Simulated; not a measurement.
# Geometry relaxation of SiH4

SiH4, computed with RKS PBE0-D4/def2-TZVP.

Figures and captions count atoms from 1; the log counts them from 0 in places.

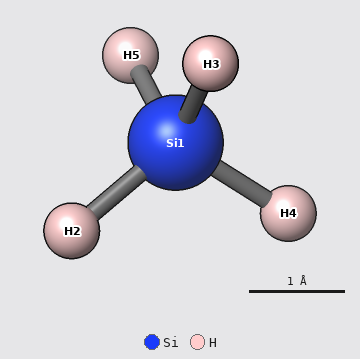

The starting structure (ball-and-stick view, seen at a tilt; atoms are numbered from 1 in the order of the input).

**The input**
```yaml
crystal:
  periodic: [false, false, false]
  atoms:
    - {symbol: Si, position_ang: [1.731478, -1.041955, -0.481011]}
    - {symbol: H, position_ang: [2.064195, 0.245400, 0.174068]}
    - {symbol: H, position_ang: [2.911077, -1.534909, -1.236851]}
    - {symbol: H, position_ang: [1.317583, -2.052540, 0.519733]}
    - {symbol: H, position_ang: [0.624441, -0.829267, -1.455579]}
basis:
  gaussian: {orbitals: def2-TZVP}
hamiltonian: {xc: pbe0, dispersion: d4}
relax: {f_tol: 0.005, max_steps: 200}
```

Command:
```bash
dft run in.yaml --threads 8 --pin off --events-out ev --progress --plain --max-ram 19148MiB
```

**The program's output**
```
Functional definition: PBE0
  name "PBE0"
  cite "Adamo & Barone, J. Chem. Phys. 110, 6158 (1999) doi:10.1063/1.478522"
  cite "Perdew, Burke & Ernzerhof, Phys. Rev. Lett. 77, 3865 (1996) doi:10.1103/PhysRevLett.77.3865"
  parent pbe
  parameter a = 0.25
  parameter kappa = 0.804
  parameter beta = 0.06672455060314922
  exchange = (1 - a)*pbe_x(kappa = kappa, mu = beta*pi^2/3) + a*exact_x
  correlation = pbe_c(beta = beta)
444 factors; their error is unknown
mean field evaluation 1: about -7938.7854 eV, gradient 8.5e0 eV
mean field evaluation 2: about -7939.0047 eV, gradient 3.9e0 eV
mean field evaluation 4: about -7939.0494 eV, gradient 8.0e-2 eV
mean field evaluation 8: about -7939.0827 eV, gradient 8.8e-4 eV
mean field -7939.08265613 eV, -291.7559063094 hartree, gradient 1.7e-5 eV, S^2 0.000000; 0 other end points of the search recorded, 0 dependent functions left out
the calculation of the forces begins
reference -7939.08268292 eV, -291.7559072939 hartree; 9, 9 occupied and 52, 52 virtual orbitals, 444 factors
relax step   1: F+E_penalty+E_count = -7939.11723803 eV  Δ(F+E_penalty+E_count) = +0.000e0 eV  max|allowed force component| = 2.870e-1 eV/Å  Δτ_max = 0.0000 Å  (18 SCF iters, accepted)
these checks for a lower state are left out or cut short: starts, cluster_reference, orbital_swaps, neighbouring_geometries, increment
444 factors; their error is unknown
mean field evaluation 16: about -7939.0852 eV, gradient 2.8e-5 eV
mean field -7939.08521716 eV, -291.7560004255 hartree, gradient 2.8e-5 eV, S^2 0.000000; 0 other end points of the search recorded, 0 dependent functions left out
the calculation of the forces begins
reference -7939.08524402 eV, -291.7560014125 hartree; 9, 9 occupied and 52, 52 virtual orbitals, 444 factors
relax step   2: F+E_penalty+E_count = -7939.11979892 eV  Δ(F+E_penalty+E_count) = -2.561e-3 eV  max|allowed force component| = 3.873e-2 eV/Å  Δτ_max = 0.0171 Å  (19 SCF iters, accepted)
these checks for a lower state are left out or cut short: starts, cluster_reference, orbital_swaps, neighbouring_geometries, increment
444 factors; their error is unknown
mean field -7939.08530987 eV, -291.7560038323 hartree, gradient 9.4e-6 eV, S^2 0.000000; 0 other end points of the search recorded, 0 dependent functions left out
the calculation of the forces begins
reference -7939.08533671 eV, -291.7560048186 hartree; 9, 9 occupied and 52, 52 virtual orbitals, 444 factors
relax step   3: F+E_penalty+E_count = -7939.11988899 eV  Δ(F+E_penalty+E_count) = -9.007e-5 eV  max|allowed force component| = 2.483e-2 eV/Å  Δτ_max = 0.0057 Å  (18 SCF iters, accepted)
these checks for a lower state are left out or cut short: starts, cluster_reference, orbital_swaps, neighbouring_geometries, increment
444 factors; their error is unknown
mean field -7939.08539402 eV, -291.7560069250 hartree, gradient 6.5e-5 eV, S^2 0.000000; 0 other end points of the search recorded, 0 dependent functions left out
the calculation of the forces begins
reference -7939.08542087 eV, -291.7560079115 hartree; 9, 9 occupied and 52, 52 virtual orbitals, 444 factors
relax step   4: F+E_penalty+E_count = -7939.11997541 eV  Δ(F+E_penalty+E_count) = -8.642e-5 eV  max|allowed force component| = 6.159e-4 eV/Å  Δτ_max = 0.0015 Å  (15 SCF iters, accepted)
444 factors; their error is unknown
mean field evaluation 32: about -7939.0522 eV, gradient 7.9e-2 eV
```

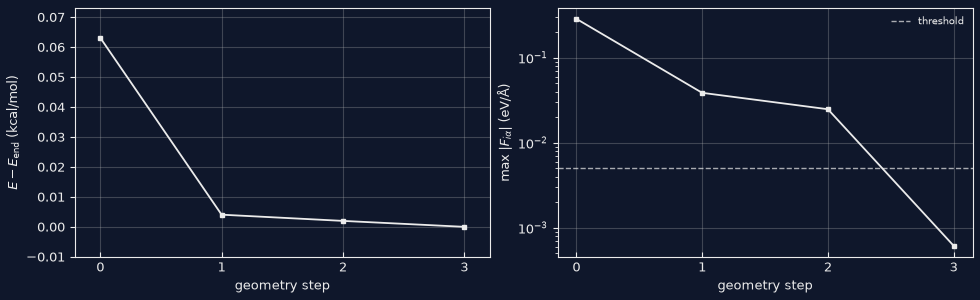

Progress of the relaxation, step by step (the first geometry is step 0 here and step 1 in the log).

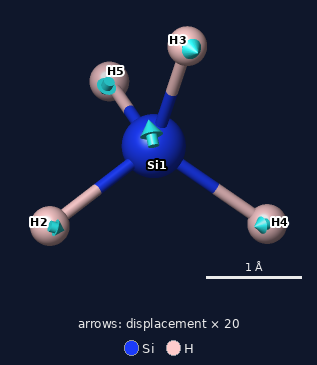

The starting structure with the displacements as teal arrows, magnified 20 times (ball-and-stick view, seen at a tilt). The two geometries are laid on each other by the best rigid fit. The largest move after the best rigid fit is that of Si1, 0.015 Å. By element the largest moves are Si 0.015 Å, H 0.013 Å. After 3 geometry steps the energy has fallen by 0.06 kcal/mol. The largest force component goes from 0.29 to 0.00062 eV/Å. (Atoms are counted from 1 in the order of the input.)

```
mean field -7939.08539402 eV, -291.7560069250 hartree, gradient 6.5e-5 eV, S^2 0.000000; 1 other end points of the search recorded, 0 dependent functions left out
the calculation of the forces begins
reference -7939.08542087 eV, -291.7560079115 hartree; 9, 9 occupied and 52, 52 virtual orbitals, 444 factors
Total energy: -7939.12000225 eV, -291.7572787539 hartree
Atom 0 at     1.729774    -1.042665    -0.495928 Å, force    -0.000463     0.000192    -0.000608 eV/Å
Atom 1 at     2.061463     0.238216     0.177610 Å, force     0.000256     0.000593     0.000385 eV/Å
Atom 2 at     2.921100    -1.538782    -1.230091 Å, force     0.000248    -0.000116    -0.000262 eV/Å
Atom 3 at     1.321846    -2.045134     0.520417 Å, force    -0.000162    -0.000581     0.000616 eV/Å
Atom 4 at     0.614591    -0.824906    -1.451648 Å, force     0.000120    -0.000088    -0.000131 eV/Å
Dipole moment:     0.000021    -0.000011     0.000002 e Å
```

**Trajectory as extended XYZ (Å, eV, eV/Å), 4 frames, from step=1 to step=4**
```
5
Properties=species:S:1:pos:R:3:forces:R:3 step=1 energy=-7939.11724
Si    1.7315   -1.0420   -0.4810   -0.0676   0.0043  -0.2870
H     2.0642    0.2454    0.1741    0.0024   0.0083   0.0613
H     2.9111   -1.5349   -1.2369    0.0345  -0.0102   0.0588
H     1.3176   -2.0525    0.5197    0.0041  -0.0080   0.0701
H     0.6244   -0.8293   -1.4556    0.0267   0.0057   0.0968
5
Properties=species:S:1:pos:R:3:forces:R:3 step=2 energy=-7939.11980
Si    1.7298   -1.0430   -0.4980   -0.0138   0.0059  -0.0183
H     2.0609    0.2357    0.1782    0.0050   0.0191  -0.0007
H     2.9243   -1.5399   -1.2281   -0.0200   0.0069  -0.0063
H     1.3233   -2.0427    0.5199   -0.0100  -0.0216   0.0098
H     0.6104   -0.8235   -1.4516    0.0387  -0.0103   0.0155
5
Properties=species:S:1:pos:R:3:forces:R:3 step=3 energy=-7939.11989
Si    1.7297   -1.0426   -0.4960    0.0004  -0.0002   0.0004
H     2.0612    0.2369    0.1770    0.0062   0.0248   0.0126
H     2.9199   -1.5383   -1.2294    0.0226  -0.0094  -0.0141
H     1.3223   -2.0441    0.5195   -0.0080  -0.0194   0.0192
H     0.6157   -0.8252   -1.4508   -0.0212   0.0042  -0.0181
5
Properties=species:S:1:pos:R:3:forces:R:3 step=4 energy=-7939.11997
Si    1.7298   -1.0427   -0.4959   -0.0005   0.0002  -0.0006
H     2.0615    0.2382    0.1776    0.0003   0.0006   0.0004
H     2.9211   -1.5388   -1.2301    0.0002  -0.0001  -0.0003
H     1.3218   -2.0451    0.5204   -0.0002  -0.0006   0.0006
H     0.6146   -0.8249   -1.4516    0.0001  -0.0001  -0.0001
```

**Summary**

```json
{"quantity": "outcome", "value": "converged"}
{"quantity": "total energy", "value": "−7939.1200 eV"}
{"quantity": "mean-field energy", "value": "−7939.0854 eV"}
{"quantity": "dispersion energy", "value": "−0.0346 eV"}
{"quantity": "SCF solution under orbital rotations", "value": "stable"}
{"quantity": "largest force (length of the vector) at the end", "value": "0.001 eV/Å"}
{"quantity": "dipole moment", "value": "0.00 D"}
{"quantity": "hardware", "value": "8 threads of Intel Xeon, 31 GiB of memory available, shared host"}
{"quantity": "wall time", "value": "0.75 s (CPU time 3.1 s)"}
{"quantity": "peak memory", "value": "0.59 GiB"}
```
